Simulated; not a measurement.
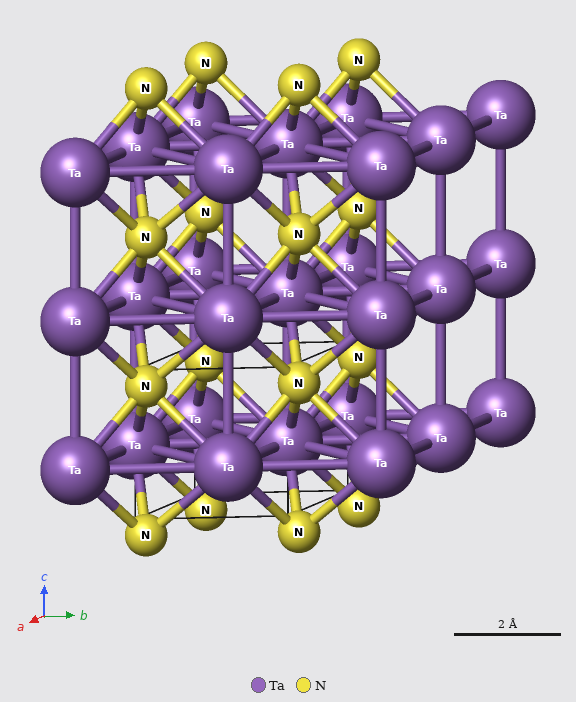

**Figure 1.** The structure as given in the input (ball-and-stick view of the cell of the calculation, repeated 2 × 2 × 3, seen slightly off an axis). Near neighbours in the crystal (not all of them lie inside the picture): Ta has 6 N at 2.22 Å and 8 Ta at 2.87 to 2.92 Å; N has 6 Ta at 2.22 Å.

**Single-point calculation, with input and output: TaN**

The run: single-point calculation of TaN (2 atoms in the cell). Method and program: DFT, PBEsol, all-electron LAPW, scalar-relativistic; levels and slopes on a fine mesh, independent-particle optical spectra, no spin polarisation.

The structure derives from an entry of the Crystallography Open Database.

## Input file
```yaml
crystal:
  lattice:
    - [2.92385099573, 0.0, 0.0]
    - [-1.46192549787, 2.53212923918, 0.0]
    - [0.0, 0.0, 2.8709481926]
  atoms:
    - { symbol: Ta, position: [0.0, 0.0, 0.5] }
    - { symbol: "N", position: [0.666666666667, 0.333333333333, 0.0] }
kpoints:
  mp_grid: { grid: [12, 12, 12] }
scf:
  occupations: { method: fermi_dirac, width: 0.05 }
hamiltonian:
  xc: pbesol
  pseudopotentials: { kind: all_electron, lapw: { basis_error: 0.001 } }
output:
  forces: true
  stress: true
  eigenvalues: true
  eigenstates:
    nscf_kmesh: { grid: [20, 20, 20] }
    de_dk: true
    e_range: [-14, 14]
  optics:
    e_range: [0, 25]
    de: 0.2
    sigma: 0.1
    bands: { spectra_wanted_up_to: 25 }
    nscf_kmesh: { grid: [20, 20, 20] }
    drude_damping: 0.2
checkpoint:
  write: ck
  write_wavefunctions: false
```

Launch command:
```bash
dft run input.yaml --threads 1 --pin off --max-ram 3072MiB --backend cpu --events-out ev --progress --plain --runs-dir out
```

## What the program printed
```
LAPW: plane waves up to 9.630 Å⁻¹, error target 1.0e-3 eV per atom; small_component_spin mean_spin; N in spheres of 0.939 Å, 7 of its electrons in bands, Dirac shells []; Ta in spheres of 1.277 Å, 43 of its electrons in bands, Dirac shells [] (how accurate: hamiltonian.pseudopotentials.lapw.basis_error, Limitations)
Engine: dft, x86_64-unknown-linux-gnu
Pseudopotentials: kind: all_electron
Pseudopotential: Ta, LAPW, valence charge 43, lapw/all_electron/scalar/gaussian/Ta, Koelling and Harmon's equation, gaussian nucleus
Pseudopotential: N, LAPW, valence charge 7, lapw/all_electron/scalar/gaussian/N, Koelling and Harmon's equation, gaussian nucleus
Functional definition: PBEsol
  exchange = pbesol_x
  correlation = pbesol_c
Crystal: 2 atoms, lattice volume = 21.255 Å³
Basis set: ecut = 353.3442835218501 eV, 315 PW (Γ), exchange–correlation at level 2
Bands: 30, of which v1, the nominal top of the filled ones, is band 25 counted from 1 (24 counted from 0)
Symmetry: 12 space group operations
Space group: P-6m2 (ITA 187), of the structure as read, at distance tolerance 2.8e-5 Å
k-points: 133 of 1728 (time reversal used)
Non-local potential: Ta, projectors of the file, none
Non-local potential: N, projectors of the file, none
Initial density: superposition of atomic densities (chi_scale 0.1, normalization cell, long waves kept (reshape's long-wave potential 0.00 eV rms))
Initial wavefunctions: plane waves of lowest kinetic energy (no species holds an atomic orbital)
Functional: x = pbesol(κ = 0.804, μ = 0.12345679012345678), c = pbesol(β = 0.046)
iter 1 solved again at ethr=6.12e-3 eV; its pass at ethr=1.00e-1 eV (dr2=3.06e0 eV) is discarded
SCF iter   1: F=—  HF=-425931.931653 eV  |F-HF|=—  |Δ(HF+E_count)|=         —  Δρ=1.13e-1  dr2=3.06e0  ethr=6.12e-3  ⟨swp⟩=2.0  Hψ=25380  notcnv=0
preconditioner: auto → none  [insulator: Δε(μ)=0.214 eV  Ē_g=23.069 eV  σ=0.050 eV  W_gap=0.66  n_scr=8 (ndim 8)  ℏωp=44.1 eV  f_vac=0.000  D(μ)=0.04/eV (n_scr^D=0)  ε∞_Penn≈4.7]
SCF iter   2: F=—  HF=-425931.414287 eV  |F-HF|=—  |Δ(HF+E_count)|=   5.17e-1  Δρ=7.12e-2  dr2=1.31e0  ethr=6.12e-3  ⟨swp⟩=3.0  Hψ=12006  notcnv=0
iter 3 solved again at ethr=9.89e-5 eV; its pass at ethr=2.62e-3 eV (dr2=4.94e-2 eV) is discarded
SCF iter   3: F=—  HF=-425930.657288 eV  |F-HF|=—  |Δ(HF+E_count)|=   7.57e-1  Δρ=1.73e-2  dr2=4.94e-2  ethr=9.89e-5  ⟨swp⟩=2.0  Hψ=20436  notcnv=0
SCF iter   4: F=—  HF=-425930.652865 eV  |F-HF|=—  |Δ(HF+E_count)|=         —  Δρ=2.14e-3  dr2=1.19e-3  ethr=9.89e-5  ⟨swp⟩=2.0  Hψ=12368  notcnv=0
the basis was enlarged: its passes take 1.3 MiB over the memory plan, 1 of 1 planned eigensolver slots
SCF iter   5: F=—  HF=-425930.648805 eV  |F-HF|=—  |Δ(HF+E_count)|=   4.06e-3  Δρ=1.49e-3  dr2=6.38e-4  ethr=2.38e-6  ⟨swp⟩=2.0  Hψ=11976  notcnv=0
SCF iter   6: F=—  HF=-425930.648391 eV  |F-HF|=—  |Δ(HF+E_count)|=   4.14e-4  Δρ=3.69e-4  dr2=2.04e-5  ethr=1.28e-6  ⟨swp⟩=2.0  Hψ=11976  notcnv=0
SCF iter   7: F=—  HF=-425930.648385 eV  |F-HF|=—  |Δ(HF+E_count)|=   5.73e-6  Δρ=3.79e-5  dr2=2.08e-7  ethr=4.08e-8  ⟨swp⟩=2.0  Hψ=11976  notcnv=0
SCF iter   8: F=—  HF=-425930.648385 eV  |F-HF|=—  |Δ(HF+E_count)|=   7.33e-9  Δρ=5.30e-6  dr2=4.16e-9  ethr=4.16e-10  ⟨swp⟩=2.8  Hψ=12186  notcnv=0
SCF iter   9: F=—  HF=-425930.648385 eV  |F-HF|=—  |Δ(HF+E_count)|=   5.41e-9  Δρ=9.98e-7  dr2=2.64e-10  ethr=8.33e-12  ⟨swp⟩=2.5  Hψ=12068  notcnv=0
SCF iter  10: F=-425930.648385 eV  HF=-425930.648385 eV  |F-HF|=2.33e-10  |Δ(HF+E_count)|=  3.49e-10  Δρ=1.09e-7  dr2=3.06e-12  ethr=7.47e-12 (applied; sched 1.00e-12)  ⟨swp⟩=2.0  Hψ=11976  notcnv=0
SCF 1 converged in 10 iterations: F = -425930.648385 eV  dr2 = 3.06e-12
```

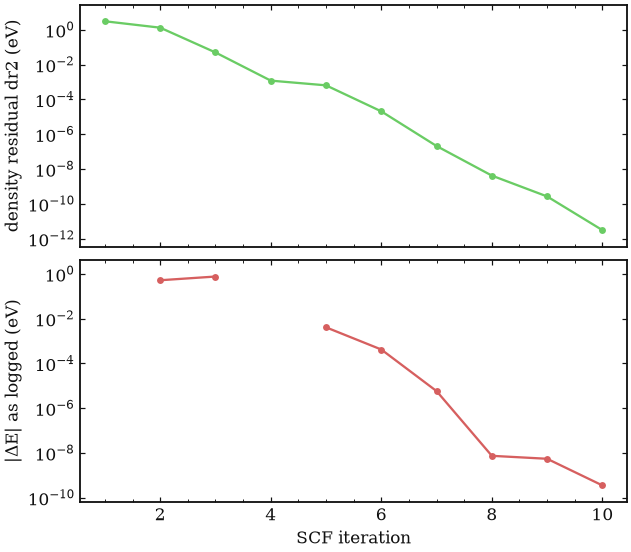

**Figure 2.** Convergence of the self-consistent field: density residual dr2 and size of the energy change against the SCF iteration. The residual falls at every step.

```
NSCF: frozen V_eff on 484 k-points
the basis was enlarged: its passes take 10.8 MiB over the memory plan, 1 of 1 planned eigensolver slots
NSCF: frozen V_eff on 484 k-points
SCF converged after 10 iterations
Free energy (F): -425930.648385 eV
Harris-Foulkes:  -425930.648385 eV  (|F-HF|=2.33e-10)
Internal energy: -425930.647895 eV  (E = F + TS)
E sigma→0 (E₀):  -425930.648140 eV
Entropy (-TS):   -0.000491 eV (-0.245 meV/atom)
Fermi energy:    25.702056 eV
--- Per-component energies (eV) ---
  E_band       = -4707.156901
  E_kinetic    = 475235.581480
  E_xc         = -8680.162086
  E_electrostatic = -892486.067288  (all electrons and nuclei)
  E_smearing   = -0.000491  (= −TS)
  E_closure    = 0.000000  (closes the sum)
  E_atoms      = -425908.901655  (free atoms, spherical and without spin; not in F)
  Σ components = -425930.648385   (vs F -425930.648385, Δ=0.00e0)
  Basis errors (estimates in eV, not in F): energy 3.4e-4 per atom: plane waves 3.0e-4 (1.6e-4 summed), levels above the bands 1.5e-82, relativity 4.0e-8, radial functions 4.1e-5, core shells 4.7e-7; eigenvalues (radial functions only) 9.4e-6; not estimated: angular momenta, meshes, grids; target (lapw.basis_error) 1.0e-3; muffin-tin radii N 0.939 Å, Ta 1.277 Å
--- Forces (eV/Å), atoms counted from 1 ---
  atom   1  Ta     0.00000000     0.00000000     0.00000000
  atom   2  N      0.00000000     0.00000000    -0.00000000
  max |Σ_I F_I| component: 8.33e-17 eV/Å
--- Stress (GPa, compression-positive) ---
        0.048837       0.000000       0.000000
        0.000000       0.048837      -0.000000
        0.000000      -0.000000       0.033183
  P = ⅓ Tr σ = 0.0436 GPa (0.436 kbar)
--- Band table (eV; the first three rows and the last of 133) ---
  k-point 0: bands = ["-369.5483", "-369.5322", "-369.5322", "-350.5078", "-191.3345", "-191.3345", "-191.3038", "-191.3023", "-191.3023", "-42.6968", "-9.0411", "-8.7766", "-8.7766", "5.5579", "5.5816", "5.5816", "5.5889", "5.5889", "5.6039", "5.6745", "7.8823", "21.0477", "21.0477", "21.3870", "22.7384", "27.9801", "29.3131", "29.3131", "29.7355", "29.7355"]
  k-point 1: bands = ["-369.5483", "-369.5322", "-369.5322", "-350.5078", "-191.3345", "-191.3345", "-191.3038", "-191.3023", "-191.3023", "-42.6932", "-9.1117", "-8.7708", "-8.7708", "5.5607", "5.5801", "5.5801", "5.5913", "5.5913", "5.5998", "5.6745", "8.0290", "20.8679", "21.1065", "21.1065", "23.1710", "28.2308", "28.4136", "28.4136", "30.3734", "30.3734"]
  k-point 2: bands = ["-369.5483", "-369.5322", "-369.5322", "-350.5078", "-191.3345", "-191.3345", "-191.3037", "-191.3023", "-191.3023", "-42.6833", "-9.3002", "-8.7551", "-8.7551", "5.5666", "5.5763", "5.5763", "5.5891", "5.5977", "5.5977", "5.6746", "8.4438", "19.8191", "21.2692", "21.2692", "24.0927", "27.3429", "27.3429", "28.8708", "30.6590", "30.6590"]
  k-point 132: bands = ["-369.5483", "-369.5322", "-369.5322", "-350.5078", "-191.3346", "-191.3346", "-191.3037", "-191.3023", "-191.3023", "-42.5533", "-9.7004", "-9.4281", "-9.3523", "5.5320", "5.5837", "5.5852", "5.6027", "5.6031", "5.6073", "5.6518", "9.9882", "17.3021", "19.0539", "21.7691", "25.3207", "30.2531", "30.8192", "32.5189", "33.3624", "35.0907"]
--- Fermi surface from the table of eigenstates, both spin states counted (twice the sheets' area in a run without spin) ---
  How far the three rows differ hints at the mesh's error and does not bound it.
  reading                E - E_F (eV)   area (Å⁻²)  resistivity times mean free path along x, y, z (Ω·m²), under one mean free path over the surface
  by tetrahedra               -0.0600        1.074  2.5431e-14  2.5431e-14  3.7348e-14
  by the states' slopes       -0.0420        2.134  1.1594e-14  1.1594e-14  2.7130e-14
  on every second point  not read: on its mesh, or on one of the eight of every second point, the electrons fill whole bands (an insulator's do; a metal wants a denser output.eigenstates.nscf_kmesh)
```

## Key numbers

- outcome: converged
- space group (tolerance 0.01 Å): P-6m2 (187)
- electrons in bands (core shells apart): 50
- free energy: −425930.6484 eV
- Fermi energy: 25.702 eV
- pressure: 0.04 GPa
- largest force (length of the vector): under 0.001 eV/Å
- hardware: 1 thread of Intel Xeon (Granite Rapids), 32 GiB of memory available, shared host
- wall time: 2.6 min
- peak memory: 0.74 GiB

The program warns: the optical spectrum is taken on partly filled bands. Spin–orbit coupling is left out, which matters for Ta.
